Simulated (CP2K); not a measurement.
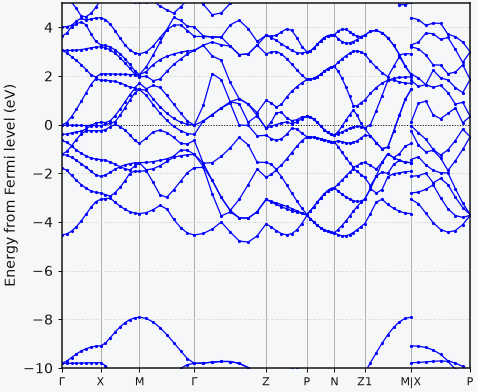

Band structure. Energies are counted from the Fermi level.

Q: What lattice type does the k path imply?

A: A body-centred tetragonal lattice: the path Γ–X–M–Γ–Z–P–N–Z1–M|X–P runs through the special points of its Brillouin zone.

System: Bi, space group I4/mcm, 4 atoms in the primitive cell.

Space group I4/mcm (No. 140). a = 8.899 Å, b = 8.899 Å, c = 4.131 Å, α = 90.00°, β = 90.00°, γ = 90.00°
```json
{"atom": "Bi", "site": "8h", "symmetry": "m.2m", "x": "0.1457", "y": "0.3543", "z": "0.0000"}
```

CP2K 2026.2; PBEsol, POTENTIAL_UZH Bi GTH-PBE-q5; TZVP-MOLOPT-PBE-GTH basis, no spin polarisation, no spin-orbit coupling, 7×7×7 k mesh, Fermi-Dirac smearing of 0.026 eV.

Q: Does this material conduct, going by its bands?

A: A metal: bands cross the Fermi level along this path.

The potentials were made for another functional. The basis of atomic orbitals isn't converged, which shifts gaps and empty levels. Spin-orbit coupling is left out, which matters for Bi. This isn't the form of Bi at room conditions, which is rhombohedral. Bands are joined in order of energy, so crossings between the computed points show as kinks or gaps. In reduced coordinates of the cell that was run, X is (0, 0, 0.5), M is (−0.5, 0.5, 0.5), Z is (0.304, 0.304, −0.304), P is (0.25, 0.25, 0.25), N is (0, 0.5, 0) and Z1 is (−0.304, 0.696, 0.304).

Timing: the PBEsol band structure behind this (4 atoms in its input) took 34 s of wall time on 3 MPI ranks of Arm Neoverse V2. The command was `OMP_NUM_THREADS=1 mpirun -n 3 cp2k.psmp -i bi_bands.inp -o bi_bands.out`. The host was shared with other jobs, which can slow a run.
